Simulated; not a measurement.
# NaCl (Fm-3m): Na_i (8-fold void), q = 0, part 2 of 2

How does the lattice of NaCl (Fm-3m) respond to Na_i (8-fold void) at charge 0, and which states lie at the filling edge? The model is a cell of 54 host atoms with 1 Na put in.

Plane-wave PAW DFT, PBEsol; relaxation and single points of a defect supercell.

So far: The starting structure; Geometry, PBEsol.

### 3. Single point

Level of this step: plane-wave PAW DFT, PBEsol; single point of a neutral defect supercell on the structure relaxed with PBEsol; PAW set soft_1.

Defect states can disperse in a cell of this size, so the energy is taken again at a 2×2×2 shifted mesh, on the relaxed structure. This run also reports how far each state near the gap is spread, and the spin density at the nuclei.

The sampling is now a 2×2×2 shifted mesh.

Input file q0_M1.point/input.yaml:

```yaml
crystal:
  checkpoint: "../q0_M1.relax.run"
  host: checkpoint
basis:
  ecutwfc: 420
  xc_grid: 2
hamiltonian:
  xc: pbesol
  pseudopotentials: { kind: paw, paw: { folder: soft_1 }, xc_functional: pbe }
kpoints:
  mp_grid: { grid: [2, 2, 2], shift: [0.5, 0.5, 0.5] }
magnetization:
  spin_polarized: true
  initial_magnetization: 1
  spin_locking: { lock_magnetization: hard }
scf:
  occupations: { method: fermi_dirac, width: 0.01 }
  max_iter: 80
output:
  forces: true
  eigenvalues: true
  charged_corrections:
    epsilon: 2.56
    static_epsilon: 6.02
    defect_position: [0.25, 0.25, 0.916667]
  eigenstates: { localisation: true }
  populations: true
  efg: {}
checkpoint:
  read: "../q0_M1.relax.run"
  write: "../q0_M1.point.run"
  compress: false
  write_wavefunctions: false
  write_every: 100000
```

Started as:

```
$ dft run input.yaml --threads 4 --pin off --max-ram 7536MiB --backend cpu --events-out ev --progress --plain --runs-dir out
```

Numbers of over 12 decimals in the logs are rounded to 6 here.

The log of the run:

```text
[...]
crystal.checkpoint: the structure is that of <dir>, a `relax` run, at its step 5: its result, under pbesol at a charge of 0 e; 55 atoms read, 0 with a starting moment; crystal.structure_sha256 for this input is
[...]
Crystal: 55 atoms, lattice volume = 1186.628 Å³
Basis set: ecut = 420 eV, 23289 PW (Γ), exchange–correlation on 160×160×160 points (8 copies of the dense FFT grid, shifted against one another)
Bands: 276, of which v1, the nominal top of the filled ones, is band 221 counted from 1 (220 counted from 0)
Symmetry: 1 space group operations
[...]
k-points: 4 of 8 (time reversal used)
[...]
Stability of the state it starts from, as read at its close in the collinear treatment: not read negative (Ritz values of 1 − χ₀K, real part plus size of imaginary part, from 1.2 to 1.3, by its mixing steps under no symmetry); [...]
Starting moments: Σ|m| = 1 μB on 55 of 55 sites; this step starts from the density that it was given
[...]
iter 1 solved again at ethr=2.24e-6 eV; its pass at ethr=3.10e-3 eV (dr2=9.90e-3 eV) is discarded
[...]
SCF iter   7: F=-70060.881036 eV  HF=-70060.881036 eV  |F-HF|=3.59e-9  |Δ(HF+E_count)|=   3.94e-8  Δρ=6.14e-7 (↑5.81e-7 ↓6.14e-7)  dr2=1.79e-8  dr2_m=3.97e-10  M=1.000 μB ∫|m|=1.024 μB  ethr=2.27e-11  ⟨swp⟩=13.8  Hψ=12851  notcnv=0
SCF 1 converged in 7 iterations: F = -70060.881036 eV  dr2 = 1.79e-8
[...]
SCF converged after 7 iterations
[...]
Magnetization: 1.0000 μB (221.0000 up, 220.0000 down)
Absolute magnetization: 1.0239 μB (∫|ρ↑−ρ↓|, with the PAW one-centre terms)
[...]
Per-site moments (μB) at R_I (Å): [(0.00600888, 1.138967), (0.00745737, 1.036756), (0.00547278, 1.139367), [... 52 left out ...]
Free energy (F): -70060.881036 eV
[...]
Internal energy: -70060.881036 eV  (E = F + TS)
E sigma→0 (E₀):  -70060.881036 eV
Fermi energy:    6.675618 (↑ 7.127504, ↓ 3.850141) eV
[...]
--- Forces (eV/Å), atoms counted from 1 ---
  atom   1  Na     0.00066488     0.00042418     0.02061608
  atom   2  Cl     0.03849679     0.03831890    -0.04414996
  [... 3 atoms left out ...]
  atom   6  Cl    -0.03688615    -0.03658939    -0.03615323
  atom   7  Na    -0.01536538     0.01073971     0.01086264
  [... 4 atoms left out ...]
  atom  12  Cl     0.03826104    -0.04481841     0.03785223
  [... 4 atoms left out ...]
  atom  17  Na    -0.00498738     0.02060577    -0.00501560
  [... 1 atom left out ...]
  atom  19  Na     0.01082626    -0.01551193     0.01083134
  [... 4 atoms left out ...]
  atom  24  Cl    -0.04443012     0.03866063     0.03787604
  atom  25  Na    -0.00788898    -0.00803351    -0.00831965
  [... 3 atoms left out ...]
  atom  29  Na     0.01050622     0.01027453    -0.01524521
  [... 25 atoms left out ...]
  atom  55  Na     0.00056607     0.00161395     0.00159516
  max |Σ_I F_I| component: 4.80e-6 eV/Å
--- PAW observables at the nuclei: V_zz in 10²¹ V/m², potentials from the cell's mean, atoms counted from 1 ---
  [... 2 lines on atoms farther from the defect left out ...]
  atom   2  Cl V_zz =    +0.659891   η = 0.0284   by run symmetry: allowed
            electrostatic potential = -1772.548825 V   contact ρ = 24197.385023 e/Å³   contact ρ_s (e/Å³): all electrons +1.558926, valence +1.568691
  [... 6 lines on atoms farther from the defect left out ...]
  atom   6  Cl V_zz =    +0.748382   η = 0.0050   by run symmetry: allowed
[...]
atom   7  Na V_zz =    +0.822691   η = 0.0050   by run symmetry: allowed
[...]
atom  12  Cl V_zz =    +0.661033   η = 0.0361   by run symmetry: allowed
[...]
atom  17  Na V_zz =    -0.040934   η = 0.5586   by run symmetry: allowed
[...]
atom  19  Na V_zz =    +0.820190   η = 0.0053   by run symmetry: allowed
[...]
atom  24  Cl V_zz =    +0.663033   η = 0.0326   by run symmetry: allowed
[...]
atom  25  Na V_zz =    +0.828023   η = 0.0009   by run symmetry: allowed
[...]
atom  29  Na V_zz =    +0.819028   η = 0.0051   by run symmetry: allowed
[...]
atom  55  Na V_zz =    +0.009535   η = 0.9717   by run symmetry: allowed
[...]
--- Band table (eV; the first three rows and the last of 8) ---
[...]
[... further k-points left out ...]
--- Löwdin populations: 55 sites ---
  site symbol       q [e]    m [muB]
     0     Na      8.3344     0.0235
     1     Cl      7.6469     0.0149
  [... 3 atoms left out ...]
     5     Cl      7.6467     0.0149
     6     Na      8.3467     0.0488
  [... 4 atoms left out ...]
    11     Cl      7.6469     0.0149
  [... 4 atoms left out ...]
    16     Na      8.3320     0.0210
  [... 1 atom left out ...]
    18     Na      8.3466     0.0486
  [... 4 atoms left out ...]
    23     Cl      7.6469     0.0149
    24     Na      8.3489     0.0510
  [... 3 atoms left out ...]
    28     Na      8.3466     0.0486
  [... 25 atoms left out ...]
    54     Na      8.3943     0.0823
  spilling = 0.002455 (of n_electrons = 441.000000)
```

Run time: 2.5 min. Hardware: 4 threads of Arm Neoverse V2, shared host; peak memory 5.9 GiB.

The column dr2 measures how far the density is from self-consistency, as an energy; F and HF (Harris–Foulkes) agree once it is small.

Under PBEsol at a 2×2×2 shifted mesh the largest force component on this structure is 0.04 eV/Å.

From eigenstates.tsv, first k-point; energies on the run's zero. The participation number counts the atoms that a state is spread over, of 55; bands count from 0.

| spin | band | energy (eV) | occupation | participation | largest share on | share |
| --- | --- | --- | --- | --- | --- | --- |
| down | 214 | 1.063 | 1.00 | 17.0 | Cl16 | 0.09 |
| down | 215 | 1.080 | 1.00 | 20.9 | Cl16 | 0.08 |
| down | 216 | 1.118 | 1.00 | 22.4 | Cl54 | 0.10 |
| down | 217 | 1.118 | 1.00 | 22.3 | Cl40 | 0.10 |
| down | 218 | 1.237 | 1.00 | 24.5 | Cl18 | 0.07 |
| down | 219 | 1.237 | 1.00 | 24.5 | Cl4 | 0.07 |
| down | 220 | 6.457 | 0.00 | 51.7 | Na7 | 0.03 |
| down | 221 | 7.668 | 0.00 | 46.5 | Na25 | 0.05 |
| down | 222 | 8.078 | 0.00 | 42.7 | Na55 | 0.06 |
| down | 223 | 8.160 | 0.00 | 34.4 | Na7 | 0.08 |
| down | 224 | 8.161 | 0.00 | 34.5 | Na29 | 0.09 |
| up | 215 | 1.073 | 1.00 | 20.6 | Cl16 | 0.08 |
| up | 216 | 1.111 | 1.00 | 22.3 | Cl54 | 0.10 |
| up | 217 | 1.111 | 1.00 | 22.2 | Cl40 | 0.10 |
| up | 218 | 1.230 | 1.00 | 24.4 | Cl18 | 0.07 |
| up | 219 | 1.230 | 1.00 | 24.4 | Cl4 | 0.07 |
| up | 220 | 6.377 | 1.00 | 50.6 | Na7 | 0.03 |
| up | 221 | 7.584 | 0.00 | 44.2 | Na25 | 0.05 |
| up | 222 | 7.993 | 0.00 | 42.1 | Na55 | 0.06 |
| up | 223 | 8.067 | 0.00 | 31.0 | Na7 | 0.09 |
| up | 224 | 8.069 | 0.00 | 31.1 | Na29 | 0.10 |
| up | 225 | 8.201 | 0.00 | 44.3 | Na25 | 0.07 |

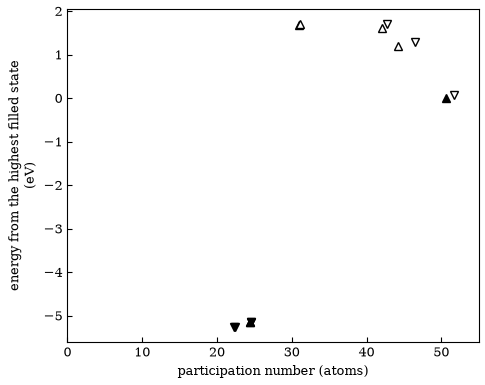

States next to the filling edge at the first k-point: energy against spread. Filled marks are occupied, open marks empty; triangles up and down are the spins.

Valence electrons by atom (Löwdin), nearest atoms first, with the excess over far atoms of the same element, which can also hold differences between inequivalent host sites (the log counts sites from 0):

| atom | distance from the centre (Å) | electrons | excess |
| --- | --- | --- | --- |
| Na55 | 0.01 | 8.394 | 0.065 |
| Cl24 | 2.51 | 7.647 | -0.002 |
| Cl12 | 2.51 | 7.647 | -0.002 |
| Cl6 | 2.51 | 7.647 | -0.002 |
| Cl2 | 2.52 | 7.647 | -0.002 |
| Na29 | 2.85 | 8.347 | 0.017 |
| Na25 | 2.85 | 8.349 | 0.019 |
| Na7 | 2.86 | 8.347 | 0.017 |

The atoms' spheres hold 0.31 of the 1 μB, none over 0.02 μB.

Contact couplings A = (2/3) μ0 ge μB gN μN ρs / (2S h), for each element's most abundant magnetic isotope:

| atom | isotope | distance from the centre (Å) | contact spin density (e/Å³) | A (MHz) |
| --- | --- | --- | --- | --- |
| Na55 | 23Na | 0.01 | 0.698 | 122.3 |
| Cl6 | 35Cl | 2.51 | 1.62 | 105.0 |
| Cl2 | 35Cl | 2.52 | 1.56 | 101.3 |
| Cl12 | 35Cl | 2.51 | 1.56 | 101.3 |
| Cl24 | 35Cl | 2.51 | 1.56 | 101.2 |
| Na25 | 23Na | 2.85 | 0.512 | 89.8 |
| Na7 | 23Na | 2.86 | 0.489 | 85.7 |
| Na19 | 23Na | 2.86 | 0.487 | 85.4 |
| Na29 | 23Na | 2.85 | 0.487 | 85.3 |
| Cl8 | 35Cl | 4.70 | 0.786 | 51.1 |

### 4. A twin run

The first relaxation is repeated from another random start, with a change in its input.

Input file q0_M1.try0/input.yaml:

```yaml
crystal:
  lattice:
    - [0.0, 8.4028819, 8.4028819]
    - [8.4028819, 0.0, 8.4028819]
    - [8.4028819, 8.4028819, 0.0]
  atoms:
    - { symbol: Na, position: [0.0, 0.0, 0.0] }
    - { symbol: Cl, position: [0.16666667, 0.16666667, 0.16666667] }
[... 3 atom lines left out ...]
    - { symbol: Cl, position: [0.16666667, 0.16666667, 0.83333333] }
    - { symbol: Na, position: [0.0, 0.33333333, 0.0] }
    - { symbol: Cl, position: [0.16666667, 0.5, 0.16666667] }
    - { symbol: Na, position: [0.0, 0.33333333, 0.33333333] }
[... 2 atom lines left out ...]
    - { symbol: Cl, position: [0.16666667, 0.5, 0.83333333] }
[... 6 atom lines left out ...]
    - { symbol: Na, position: [0.33333333, 0.0, 0.0] }
    - { symbol: Cl, position: [0.5, 0.16666667, 0.16666667] }
[... 3 atom lines left out ...]
    - { symbol: Cl, position: [0.5, 0.16666667, 0.83333333] }
    - { symbol: Na, position: [0.33333333, 0.33333333, 0.0] }
[... 3 atom lines left out ...]
    - { symbol: Na, position: [0.33333333, 0.33333333, 0.66666667] }
[... 25 atom lines left out ...]
    - { symbol: Na, position: [0.25, 0.25, 0.916667] }
  host:
    repeats: [3, 3, 3]
    atoms:
      - { symbol: Na, position: [0.0, 0.0, 0.0] }
      - { symbol: Cl, position: [0.5, 0.5, 0.5] }
basis:
  ecutwfc: 420
  xc_grid: 2
hamiltonian:
  xc: pbesol
  pseudopotentials: { kind: paw, paw: { folder: soft_1 }, xc_functional: pbe }
kpoints:
  mp_grid: { grid: [1, 1, 1], shift: [0.25, 0.25, 0.25] }
magnetization:
  spin_polarized: true
  initial_magnetization: 1
  spin_locking: { lock_magnetization: hard }
scf:
  occupations: { method: fixed }
  max_iter: 80
output:
  forces: true
  charged_corrections:
    epsilon: 2.56
    static_epsilon: 6.02
    defect_position: [0.25, 0.25, 0.916667]
relax:
  f_tol: 0.02
  max_steps: 40
  random_displacement: { amplitude: 0.2, seed: 8562 }
```

The log of the run:

```text
[...]
Crystal: 55 atoms, lattice volume = 1186.628 Å³
Basis set: ecut = 420 eV, 23289 PW (Γ), exchange–correlation on 160×160×160 points (8 copies of the dense FFT grid, shifted against one another)
Bands: 276, of which v1, the nominal top of the filled ones, is band 221 counted from 1 (220 counted from 0)
Symmetry: 1 space group operations
k-points: 1
[...]
Starting moments: Σ|m| = 1 μB on 55 of 55 sites
[...]
SCF iter   1: F=—  HF=-70086.062592 eV  |F-HF|=—  |Δ(HF+E_count)|=         —  Δρ=3.87e-2 (↑3.67e-2 ↓3.87e-2)  dr2=6.25e1  dr2_m=2.81e-2  M=1.000 μB ∫|m|=1.002 μB  β_m=0.30  ethr=3.10e-3  ⟨swp⟩=6.0  Hψ=1600  notcnv=0  defer=106
[...]
SCF iter   8: F=-70056.962276 eV  HF=-70056.962276 eV  |F-HF|=1.36e-7  |Δ(HF+E_count)|=   2.26e-5  Δρ=6.36e-6 (↑6.33e-6 ↓6.36e-6)  dr2=1.47e-6  dr2_m=4.88e-9  M=1.000 μB ∫|m|=1.050 μB  ethr=2.27e-9  ⟨swp⟩=4.5  Hψ=1605  notcnv=0
SCF 1 converged in 8 iterations: F = -70056.962276 eV  dr2 = 1.47e-6
[...]
relax step   1: F+E_penalty+E_count = -70056.96227601 eV  Δ(F+E_penalty+E_count) = +0.000e0 eV  max|allowed force component| = 1.304e0 eV/Å  Δτ_max = 0.0000 Å  (8 SCF iters, dr2 threshold 1.00e-5 eV, accepted)
[...]
relax step   2: F+E_penalty+E_count = -70059.63348034 eV  Δ(F+E_penalty+E_count) = -2.671e0 eV  max|allowed force component| = 9.901e-1 eV/Å  Δτ_max = 0.1965 Å  (6 SCF iters, dr2 threshold 1.00e-4 eV, accepted)
[...]
relax step   5: F+E_penalty+E_count = -70060.98135552 eV  Δ(F+E_penalty+E_count) = -2.879e-2 eV  max|allowed force component| = 7.333e-3 eV/Å  Δτ_max = 0.0710 Å  (6 SCF iters, dr2 threshold 1.28e-6 eV, accepted)
[...]
relax step   6: F+E_penalty+E_count = -70060.98135574 eV  Δ(F+E_penalty+E_count) = -2.215e-7 eV  max|allowed force component| = 7.134e-3 eV/Å  Δτ_max = 0.0000 Å  (3 SCF iters, accepted)
NSCF: frozen V_eff on 1 k-points
[...]
SCF converged after 3 iterations
Magnetization: 1.0000 μB (221.0000 up, 220.0000 down)
Absolute magnetization: 1.0393 μB (∫|ρ↑−ρ↓|, with the PAW one-centre terms)
[...]
Per-site moments (μB) at R_I (Å): [(0.00627314, 1.140049), (0.00513121, 1.035790), (0.00654452, 1.138921), [... 52 left out ...]
Free energy (F): -70060.981356 eV
[...]
Internal energy: -70060.981356 eV  (E = F + TS)
E sigma→0 (E₀):  -70060.981356 eV
Fermi energy:    6.373349 (↑ 6.373349, ↓ 1.252152) eV
[...]
--- Forces (eV/Å), atoms counted from 1 ---
  atom   1  Na    -0.00123048    -0.00293434     0.00000950
  atom   2  Cl    -0.00618069    -0.00461069     0.00273614
  [... 3 atoms left out ...]
  atom   6  Cl     0.00262940     0.00272392    -0.00386409
  atom   7  Na     0.00108301     0.00161369    -0.00406499
  [... 4 atoms left out ...]
  atom  12  Cl     0.00024515    -0.00162684     0.00024324
  [... 6 atoms left out ...]
  atom  19  Na    -0.00179454     0.00588195    -0.00141112
  atom  20  Cl     0.00136493     0.00249135     0.00117068
  [... 3 atoms left out ...]
  atom  24  Cl     0.00130260    -0.00279042    -0.00281123
  atom  25  Na     0.00058806     0.00320665    -0.00040821
  [... 3 atoms left out ...]
  atom  29  Na    -0.00154570    -0.00045864     0.00359900
  [... 25 atoms left out ...]
  atom  55  Na     0.00049445    -0.00713277     0.00513163
  max |Σ_I F_I| component: 6.96e-5 eV/Å
--- Band table (eV) ---
[...]
--- Relaxed structure (6 steps of the walk, 6 accepted, 0 SCFs on fresh bases) ---
  F+E_penalty+E_count = -70060.98135574 eV   max|allowed force component| = 7.134e-3 eV/Å
  atoms:
    - { symbol: Na, position: [-0.004032, -0.001557, 0.003300] }
    - { symbol: Cl, position: [0.161535, 0.164642, 0.178887] }
    [... 3 atoms left out ...]
    - { symbol: Cl, position: [0.162497, 0.164992, 0.831653] }
    - { symbol: Na, position: [-0.045535, 0.349948, 0.015802] }
    [... 4 atoms left out ...]
    - { symbol: Cl, position: [0.162242, 0.509006, 0.832838] }
    [... 6 atoms left out ...]
    - { symbol: Na, position: [0.346428, -0.043522, 0.016389] }
    - { symbol: Cl, position: [0.501956, 0.164010, 0.172010] }
    [... 3 atoms left out ...]
    - { symbol: Cl, position: [0.507632, 0.164680, 0.832131] }
    - { symbol: Na, position: [0.346093, 0.349746, 0.016264] }
    [... 3 atoms left out ...]
    - { symbol: Na, position: [0.345794, 0.348579, 0.625468] }
    [... 25 atoms left out ...]
    - { symbol: Na, position: [0.248592, 0.249641, 0.920100] }
```

Elapsed: 1.9 min, on 4 threads; peak memory 3.2 GiB.

The change under test: another random start. Keys that steer the run, such as step limits, occupations and the start, can differ too, as the input shows.

Step by step:

| step | energy less that of the first step (eV) | largest force component (eV/Å) |
| --- | --- | --- |
| 1 | 0.0000 | 1.3042 |
| 2 | -2.6712 | 0.9901 |
| 3 | -3.6757 | 0.5060 |
| 4 | -3.9903 | 0.1345 |
| 5 | -4.0191 | 0.0073 |
| 6 | -4.0191 | 0.0071 |

The atoms that moved most (Å, from the sites as typed, ahead of the random displacement, the mean shift of all atoms taken out):

| atom | dx | dy | dz | length |
| --- | --- | --- | --- | --- |
| Na19 | -0.253 | 0.245 | -0.250 | 0.432 |
| Na25 | 0.250 | 0.242 | 0.250 | 0.428 |
| Na7 | 0.248 | -0.252 | -0.238 | 0.426 |
| Na29 | -0.243 | -0.244 | 0.238 | 0.418 |
| Cl2 | 0.061 | 0.057 | -0.055 | 0.100 |
| Cl24 | -0.051 | 0.052 | 0.053 | 0.090 |
| Cl6 | -0.053 | -0.051 | -0.044 | 0.086 |
| Cl12 | 0.047 | -0.044 | 0.044 | 0.078 |

With the change (another random start) the relaxation ends 0.000 eV above the first, level with it.

From the caveats of place-levels on the PBEsol run of this state at a 2×2×2 shifted mesh, each cut to its opening words:

- charge 0 (1 μB): a band-filling correction moves a carrier to the host's band edge, which changes its energy by -0.146 eV
- charge 0 (1 μB): its displacements don't fall off away from the defect: farther atoms stand 0.034 Å off the host's places
- charge 0 (1 μB): its moments are held at its close (magnetization.spin_locking), by a field of 0.219 eV a Bohr magneton, and its energy and levels are of the state that this [...]

The relaxation ends 73 meV an atom lower than the displaced start, with a largest force component of 0.0071 eV/Å.

### 5. Results

```yaml
charge: 0
total_moment: 1.00 μB, locked in the input
energy_gained_in_the_first_finished_relaxation_of_this_state_as_set_up: 1.50 eV, from the start as set up
largest_displacement_from_the_places_given_at_the_start: 0.43 Å
neighbours_of_na55: Cl 2.51, Cl 2.51, Cl 2.51, Cl 2.51, Na 2.85, Na 2.85, Na 2.85, Na 2.85 Å
states_at_the_filling_edge: highest filled above lowest empty
```

In words: At charge 0 the cell relaxes by 1.50 eV from its start (a figure that depends in part on that start) in its first finished relaxation; after the last one (PBEsol) atoms stand up to 0.43 Å from the places given at the start. place-levels (PBEsol) holds charge 0 at 1 μB, and puts (+1/0) at 5.05 eV (with band filling) and (0/−1) at 5.05 eV (with band filling) above the valence top, with a gap of 5.01 eV. The energy fell by 1.501 eV from the randomly displaced start; against the sites as typed, Na7 ends farthest off, by 0.43 Å, once the mean shift is taken out. Under PBEsol at a 2×2×2 shifted mesh, the highest filled level lies above the lowest empty one, over k-points or spin channels, under a smearing of 0.01 eV. Under PBEsol at a 2×2×2 shifted mesh, the place-levels run that reads this state adds a band-filling term of -0.15 eV, which it does where it finds carriers beyond a band edge of the host. Under PBEsol the spin or a carrier reads as spread out; as far as it is, those hyperfine couplings shrink as the cell grows and aren't those of a centre alone. With the change (another random start) the relaxation ends 0.000 eV above the first, level with it. What this leaves open: PBEsol makes the gap too small and tends to spread out bound carriers.

[Logs are printed without paths, hosts, clocks, repeated set-up lines and the standing remarks that a program may print on its own settings, such as how far it seeks lower states.]

[Hosts, paths, dates, database ids (printed as entryN), source tags and the programs' standing remarks are cut or masked in the printed files.]

[A defect's name tells the site on which it was built; relaxed atoms can leave that site.]

[For some hosts the program warned that the k-mesh of the response run may be too coarse for force constants and the static dielectric constant; such warnings are not shown here.]
